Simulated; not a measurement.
# MnB: magnetic order against temperature

MnB (space group Pnma, No. 62); a = 5.563 Å, b = 2.977 Å and c = 4.147 Å. Classical Heisenberg spins (768 of them), simulated by Monte Carlo with exchange couplings computed with PBEsol.

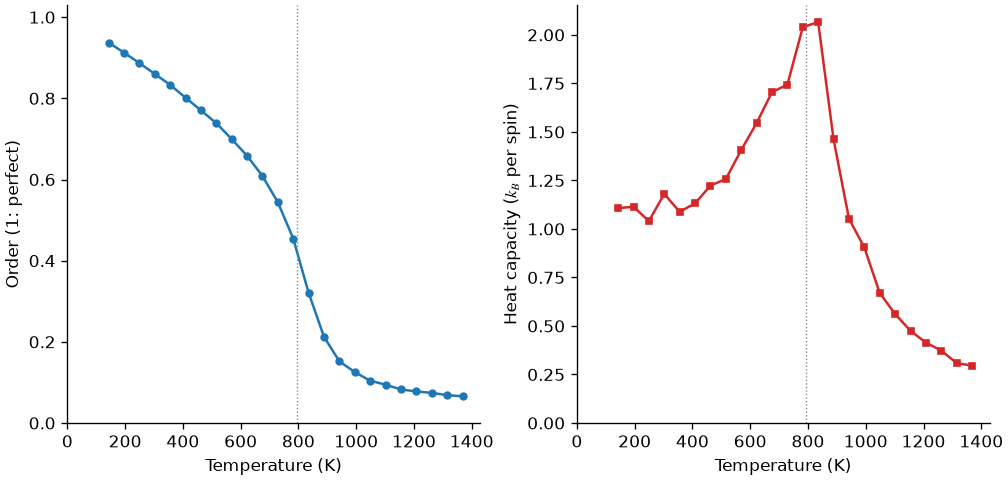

The heat capacity peaks near 794 K, where the ferromagnetic order breaks down; the grid of temperatures makes this uncertain by some 53 K. Mean-field theory with the same couplings puts the transition at 1194 K, about 50 % higher, because it leaves out the fluctuations of neighbouring spins. Couplings and temperature belong to the order that was computed; the real material may order differently. Above the peak a little order remains because the simulated piece of crystal is finite, and the scatter of the points is statistical. Towards low temperature the heat capacity tends to one k_B per spin, not to zero: the spins are classical vectors.

Run time: 57 min on 4 threads of Arm Neoverse V2, shared host (SCF, exchange couplings and bands, from a saved state, PBEsol, spin-polarised, MnB, 8 atoms, k-mesh 6×12×8, cutoff 420 eV). The earlier runs whose files it reads are not counted.
